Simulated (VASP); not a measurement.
# Cu2O (Cuprite): structure and properties in VASP, part 7 of 7

What structure and properties does PBEsol give Cu2O (Cuprite), and how near are they to the measured ones? The start is a cell from a database of measured crystal structures.

VASP 6.6.1, plane waves and PAW; the level of theory is named at each step.

So far, least gap on mesh and path (eV): step 5 (bands along the symmetry lines (PBEsol)) 0.549; step 12 (band structure (HSE06)) 2.11.

### 13. Bands along the symmetry lines (TB-mBJ)

This step: TB-mBJ; plane waves and PAW (Cu, O) (VASP 6.6.1).

The mesh alone shows little of the dispersion and can miss band extrema, so KPOINTS_OPT adds a path through the symmetry points after the self-consistent cycle. TB-mBJ is a local potential fitted to gaps: it costs far less than a hybrid but gives no energy.

INCAR

```
SYSTEM = Cu2O
PREC = Accurate
ENCUT = 520
EDIFF = 1E-06
NELM = 150
ISMEAR = 0
SIGMA = 0.05
LREAL = .FALSE.
ALGO = Normal
METAGGA = MBJ
LASPH = .TRUE.
NBANDS = 44
LORBIT = 11
LWAVE = .FALSE.
LCHARG = .FALSE.
KPAR = 4
```

POSCAR

```
Cu2O
1.0
    4.2328119204      0.0000000000      0.0000000000
    0.0000000000      4.2328119204      0.0000000000
    0.0000000000      0.0000000000      4.2328119204
Cu O
4 2
Direct
    0.2500000000      0.2500000000      0.2500000000
    0.2500000000      0.7500000000      0.7500000000
    0.7500000000      0.7500000000      0.2500000000
    0.7500000000      0.2500000000      0.7500000000
    0.0000000000      0.0000000000      0.0000000000
    0.5000000000      0.5000000000      0.5000000000
```

KPOINTS

```
Automatic mesh
0
Gamma
5 5 5
0 0 0
```

KPOINTS_OPT

```
Line mode
16
Line-mode
Reciprocal
  0.00000000   0.00000000   0.00000000 GAMMA
  0.00000000   0.50000000   0.00000000 X

  0.00000000   0.50000000   0.00000000 X
  0.50000000   0.50000000   0.00000000 M

  0.50000000   0.50000000   0.00000000 M
  0.00000000   0.00000000   0.00000000 GAMMA

  0.00000000   0.00000000   0.00000000 GAMMA
  0.50000000   0.50000000   0.50000000 R

  0.50000000   0.50000000   0.50000000 R
  0.00000000   0.50000000   0.00000000 X

  0.50000000   0.50000000   0.00000000 M
  0.50000000   0.50000000   0.50000000 R
```

The projector-augmented-wave data sets are Cu and O (PBE family, release 64).

Run with:

```
> mpirun -np 4 vasp_std
```

What it wrote:

```text
[banner, memory and clock lines left out]
running    4 mpi-ranks, on    1 nodes
 distrk:  each k-point on    1 cores,    4 groups
 distr:  one band on    1 cores,    1 groups

 POSCAR found type information on POSCAR CuO
 POSCAR found :  2 types and       6 ions
 [... a notice as in an earlier step ...]

 LDA part: xc-table for (None), standard interpolation
 POSCAR, INCAR and KPOINTS ok, starting setup
 FFT: planning ... GRIDC
 FFT: planning ... GRID_SOFT
 FFT: planning ... GRID
 WAVECAR not read
 entering main loop
       N       E                     dE             d eps       ncg     rms          rms(c)
DAV:   1     0.959395631194E+03    0.95940E+03   -0.22987E+04   896   0.194E+03
DAV:   2     0.460100742346E+03   -0.49929E+03   -0.45767E+03   880   0.398E+02
DAV:   3     0.364612213744E+03   -0.95489E+02   -0.87936E+02   920   0.191E+02
DAV:   4     0.358137774835E+03   -0.64744E+01   -0.63461E+01  1288   0.601E+01
DAV:   5     0.358045479913E+03   -0.92295E-01   -0.92234E-01  1296   0.748E+00    0.346E+01
DAV:   6     0.335146911444E+03   -0.22899E+02   -0.34732E+02  1112   0.368E+02    0.357E+01
DAV:   7     0.377288527383E+03    0.42142E+02   -0.10524E+02  1072   0.165E+02    0.103E+01
DAV:   8     0.373926563543E+03   -0.33620E+01   -0.10486E+01  1312   0.237E+01    0.108E+01
DAV:   9     0.376471147843E+03    0.25446E+01   -0.30079E+00  1200   0.147E+01    0.606E+00
DAV:  10     0.376858155374E+03    0.38701E+00   -0.32265E+00  1180   0.367E+01    0.254E+00
DAV:  11     0.377434914584E+03    0.57676E+00   -0.42798E-01  1348   0.102E+01    0.165E+00
DAV:  12     0.377481470344E+03    0.46556E-01   -0.82753E-02  1296   0.334E+00    0.174E+00
DAV:  13     0.377725078442E+03    0.24361E+00   -0.47669E-02  1220   0.302E+00    0.114E+00
DAV:  14     0.378055718760E+03    0.33064E+00   -0.24702E-02  1292   0.201E+00    0.103E+00
DAV:  15     0.378247118963E+03    0.19140E+00   -0.16498E-02  1248   0.191E+00    0.647E-01
DAV:  16     0.378419234145E+03    0.17212E+00   -0.68312E-03  1024   0.623E-01    0.452E-01
DAV:  17     0.378701768470E+03    0.28253E+00   -0.20630E-02  1212   0.126E+00    0.616E-02
DAV:  18     0.378804270961E+03    0.10250E+00   -0.53469E-03  1272   0.653E-01    0.517E-02
DAV:  19     0.378784964918E+03   -0.19306E-01   -0.15599E-03   960   0.316E-01    0.693E-02
DAV:  20     0.378758805282E+03   -0.26160E-01   -0.15864E-04  1188   0.136E-01    0.102E-01
DAV:  21     0.378757319907E+03   -0.14854E-02   -0.71624E-05  1112   0.937E-02    0.835E-02
DAV:  22     0.378754321754E+03   -0.29982E-02   -0.29783E-05  1252   0.551E-02    0.985E-02
DAV:  23     0.378756358499E+03    0.20367E-02   -0.13818E-05  1108   0.410E-02    0.875E-02
DAV:  24     0.378755866424E+03   -0.49207E-03   -0.44961E-06   956   0.256E-02    0.938E-02
DAV:  25     0.378755980692E+03    0.11427E-03   -0.10722E-06   796   0.961E-03    0.920E-02
DAV:  26     0.378768844750E+03    0.12864E-01   -0.44697E-05   920   0.424E-02    0.835E-02
DAV:  27     0.378796360761E+03    0.27516E-01   -0.33424E-04  1192   0.171E-01    0.243E-02
DAV:  28     0.378822007887E+03    0.25647E-01   -0.20742E-04  1196   0.909E-02    0.197E-02
DAV:  29     0.378834546962E+03    0.12539E-01   -0.35314E-05  1232   0.827E-02    0.134E-02
DAV:  30     0.378835990416E+03    0.14435E-02   -0.11317E-05  1264   0.386E-02    0.791E-03
[...]
DAV:  48     0.378829459176E+03   -0.17538E-03   -0.11823E-08   440   0.917E-04    0.477E-04
DAV:  49     0.378829407208E+03   -0.51969E-04   -0.43739E-09   440   0.767E-04    0.544E-04
DAV:  50     0.378829373286E+03   -0.33921E-04   -0.33389E-09   440   0.621E-04    0.392E-04
DAV:  51     0.378829224213E+03   -0.14907E-03   -0.65433E-09   440   0.920E-04    0.129E-04
DAV:  52     0.378829170740E+03   -0.53474E-04   -0.39520E-09   440   0.459E-04    0.125E-04
DAV:  53     0.378829144706E+03   -0.26034E-04   -0.97429E-10   440   0.345E-04    0.705E-05
DAV:  54     0.378829116122E+03   -0.28584E-04   -0.39586E-10   440   0.153E-04    0.513E-05
DAV:  55     0.378829111131E+03   -0.49911E-05   -0.77660E-11   440   0.949E-05    0.480E-05
DAV:  56     0.378829075311E+03   -0.35820E-04   -0.38758E-10   440   0.225E-04    0.248E-05
DAV:  57     0.378829066421E+03   -0.88903E-05   -0.11403E-10   440   0.114E-04    0.595E-06
DAV:  58     0.378829062894E+03   -0.35270E-05   -0.32614E-11   440   0.758E-05    0.223E-05
DAV:  59     0.378829062463E+03   -0.43065E-06   -0.15370E-11   440   0.451E-05
   1 F= 0.37882906E+03 E0= 0.37882906E+03  d E =-.345844E-22
 Start KPOINTS_OPT (optional k-point list driver)
k-point batch [1-10\96]
       N       E                     dE             ncg
DAV:   1     0.690990482862E+04    0.37755E+04      904
DAV:   2     0.214729648914E+04   -0.47626E+04      880
DAV:   3     0.128184651722E+04   -0.86545E+03      924
DAV:   4     0.123124408653E+04   -0.50602E+02     1152
DAV:   5     0.123052453538E+04   -0.71955E+00     1168
DAV:   6     0.123050343973E+04   -0.21096E-01     1300
DAV:   7     0.123050283473E+04   -0.60500E-03     1280
DAV:   8     0.123050280372E+04   -0.31006E-04     1036
DAV:   9     0.123050280339E+04   -0.33616E-06      712
[...]
k-point batch [91-96\96]
       N       E                     dE             ncg
DAV:   1     0.119876809304E+05   -0.77624E+04      540
DAV:   2     0.911634184924E+04   -0.28713E+04      528
DAV:   3     0.856861782637E+04   -0.54772E+03      544
DAV:   4     0.854150057045E+04   -0.27117E+02      672
DAV:   5     0.854096278446E+04   -0.53779E+00      728
DAV:   6     0.854094551028E+04   -0.17274E-01      764
DAV:   7     0.854094488410E+04   -0.62618E-03      784
DAV:   8     0.854094487808E+04   -0.60143E-05      600
DAV:   9     0.854094487797E+04   -0.11703E-06      456
```

Wall time 48 s (4 MPI ranks of Intel Xeon 6975P-C (Granite Rapids), shared host); peak memory 0.87 GiB; 3 min of CPU time.

Parts of OUTCAR (step 13):

```text
   NELECT =      56.0000    total number of electrons

 E-fermi :   6.9848

 k-point     1 :       0.0000    0.0000    0.0000
  band No.  band energies     occupation
    ...
     24       4.9482      2.00000
     25       4.9483      2.00000
     26       6.6516      2.00000
     27       6.6516      2.00000
     28       6.6516      2.00000
     29       7.4911      0.00000
     30       8.4089      0.00000
     31       8.4089      0.00000
     32      15.4094      0.00000
     33      15.4094      0.00000
    ...

  Total     -345.0495326   -345.0495326   -345.0495326      0.0000000      0.0000000      0.0000000
  in kB    -7289.6237174  -7289.6237174  -7289.6237174      0.0000000      0.0000000      0.0000000
  external PRESSURE =   -7289.6237174 kB  Pullay stress =       0.0000000 kB

 POSITION                                       TOTAL-FORCE (eV/Angst)
 -----------------------------------------------------------------------------------
      1.05820      1.05820      1.05820        -0.000000     -0.000000      0.000000
      1.05820      3.17461      3.17461         0.000000      0.000000      0.000000
      3.17461      3.17461      1.05820         0.000000     -0.000000      0.000000
      3.17461      1.05820      3.17461        -0.000000      0.000000     -0.000000
      0.00000      0.00000      0.00000        -0.000000      0.000000     -0.000000
      2.11641      2.11641      2.11641        -0.000000      0.000000     -0.000000
 -----------------------------------------------------------------------------------
    total drift:                               -0.000000      0.000000      0.000000

  FREE ENERGIE OF THE ION-ELECTRON SYSTEM (eV)
  ---------------------------------------------------
  free  energy   TOTEN  =       378.8290624631 eV

  energy  without entropy=      378.8290624631  energy(sigma->0) =      378.82906246

[... 9 parts as in an earlier step ...]

[... 8 further parts left out ...]
```

This functional is a potential without an energy, so its energies, forces and stress mean nothing and are not read.

Numbers from this step:

```yaml
scf_cycles: 59
bands: 44
irreducible_k_points: 10
fermi_energy: 6.985 eV
least_gap_on_mesh_and_path: 0.8395 eV
least_direct_gap_on_mesh_and_path: 0.8395 eV
```

Electronic bands along the path, in eV, zero at the valence-band top; v1 is the highest filled band, c1 the lowest empty one:

| point | v4 | v3 | v2 | v1 | c1 | c2 | c3 | c4 |
| --- | --- | --- | --- | --- | --- | --- | --- | --- |
| Γ | -1.70 | 0.00 | 0.00 | 0.00 | 0.84 | 1.76 | 1.76 | 8.76 |
| X | -1.51 | -1.51 | -0.32 | -0.32 | 2.52 | 2.52 | 4.73 | 4.73 |
| M | -1.52 | -1.52 | -0.61 | -0.61 | 2.37 | 2.37 | 4.17 | 4.17 |
| Γ | -1.70 | 0.00 | 0.00 | 0.00 | 0.84 | 1.76 | 1.76 | 8.76 |
| R | -0.81 | -0.57 | -0.57 | -0.57 | 2.86 | 2.86 | 2.86 | 5.37 |
| X | -1.51 | -1.51 | -0.32 | -0.32 | 2.52 | 2.52 | 4.73 | 4.73 |
| jump to M | -1.52 | -1.52 | -0.61 | -0.61 | 2.37 | 2.37 | 4.17 | 4.17 |
| R | -0.81 | -0.57 | -0.57 | -0.57 | 2.86 | 2.86 | 2.86 | 5.37 |

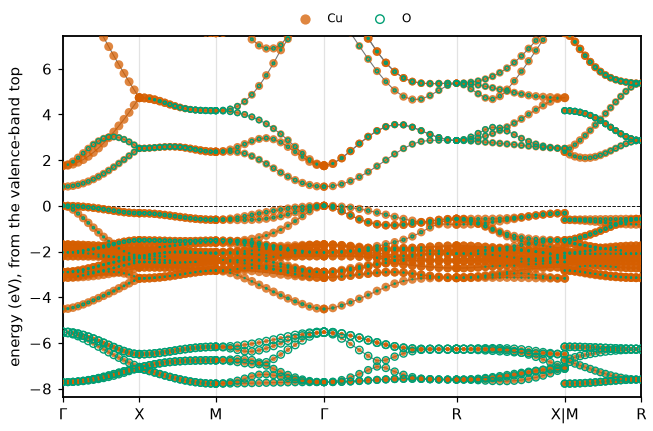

Electronic bands along the path; dots are coloured as in the legend, and their area grows with the weight.

The gap moves by +0.29 eV against PBEsol.

### 14. What came out

| Quantity | Value |
| --- | --- |
| relaxed volume | 12.64 Å³/atom |
| relaxed conventional cell a, b, c | 4.233, 4.233, 4.233 Å |
| space group after relaxing, within 0.02 Å | Pn-3m (No. 224) |
| band gap | 0.549 eV, direct |
| gap among the points of the DOS mesh alone, an upper bound | 0.549 eV |
| highest zone-centre mode | 653 cm⁻¹ |
| strongest peak of ε2, mean over directions | 3.12 eV |
| largest field gradient Vzz | -73.70 V/Å² on Cu1 |
| shallowest level of the frozen cores | Cu1 3p, 69.6 eV deep |
| band gap (HSE06) | 2.11 eV, direct |
| band gap (TB-mBJ) | 0.840 eV, direct |

What this shows: With PBEsol, Cu2O (Cuprite) relaxes to 12.64 Å³/atom in space group Pn-3m (held by the symmetry of the run) and has a direct gap of 0.549 eV (2.11 eV with HSE06). Against the listed cell the volume lies -2.5 %. Bands along the symmetry lines (PBEsol): On this path the gap is direct, 0.55 eV, with the valence top at Γ and the conduction bottom at Γ. Zone-centre phonons (PBEsol): The highest mode in this list at Γ, 652.7 cm⁻¹, is mostly motion of O (76 % of the kinetic energy). Band structure (HSE06): The path shows a direct gap of 2.11 eV (valence top at Γ, conduction bottom at Γ). Bands along the symmetry lines (TB-mBJ): The path shows a direct gap of 0.84 eV (valence top at Γ, conduction bottom at Γ). The other levels ran on the cell relaxed with PBEsol, and without spin-orbit coupling unless named. The gaps belong to a cell whose volume lies -2.5 % from the listed one, and gaps move with volume, which bears on their distance from experiment. Semilocal functionals usually underestimate gaps. Modes at Γ alone can't show that the crystal is stable at other wave vectors, and the LO-TO splitting is not included. No search among competing phases was made, and a listed structure need not be the one stable at ambient conditions. All values are for a static lattice at zero temperature.

Computed beside measured:

| quantity | measured | PBEsol | HSE06 | TB-mBJ |
| --- | --- | --- | --- | --- |
| lattice constant a (Å) | 4.268 | 4.233 (-0.8 %) | - | - |
| band gap (direct gap) (eV) | 2.17 | 0.55 (-1.62 eV) | 2.11 (-0.06 eV) | 0.84 (-1.33 eV) |

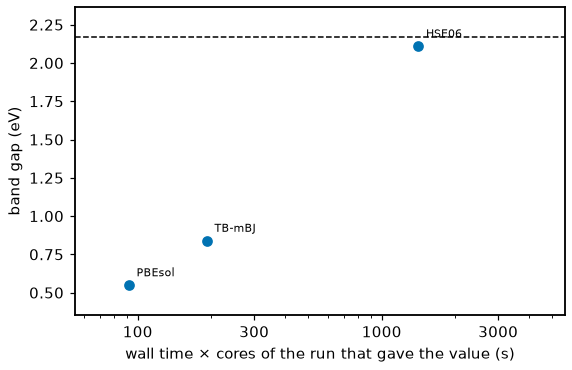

The band gap by level, against the cost of each run; the dashed line is the measured value.

Measured values from arxiv:1311.4701 (2013) and arxiv:2103.03167 (2021).

How well it matches: The lattice constant a is off by -0.8 %: fair agreement. For the band gap, of the levels listed nearest comes HSE06 (-0.06 eV, good agreement) and farthest PBEsol (-1.62 eV, a clear miss). Zero-point and thermal motion shift the measured gap. The grades are ours: good and fair within 0.7 and 1.5 % for the lattice constant a. For lattice constants the calculation has a static lattice, without zero-point motion or thermal expansion (measured at up to 293 K).

[Lines on the potential files, build, host, timing and source positions are cut from VASP's logs without a mark.]

[Logs are printed without paths, hosts, clocks, repeated set-up lines and the standing remarks that a program may print on its own settings, such as how far it seeks lower states.]

[Hosts, paths, dates, database ids (printed as entryN), source tags and the programs' standing remarks are cut or masked in the printed files.]

[A measured line is paired with the nearest computed mode of its activity, which favours agreement.]

[In band tables of VASP the shares of atoms and orbitals are scaled to a sum of 1 inside the atoms' spheres.]
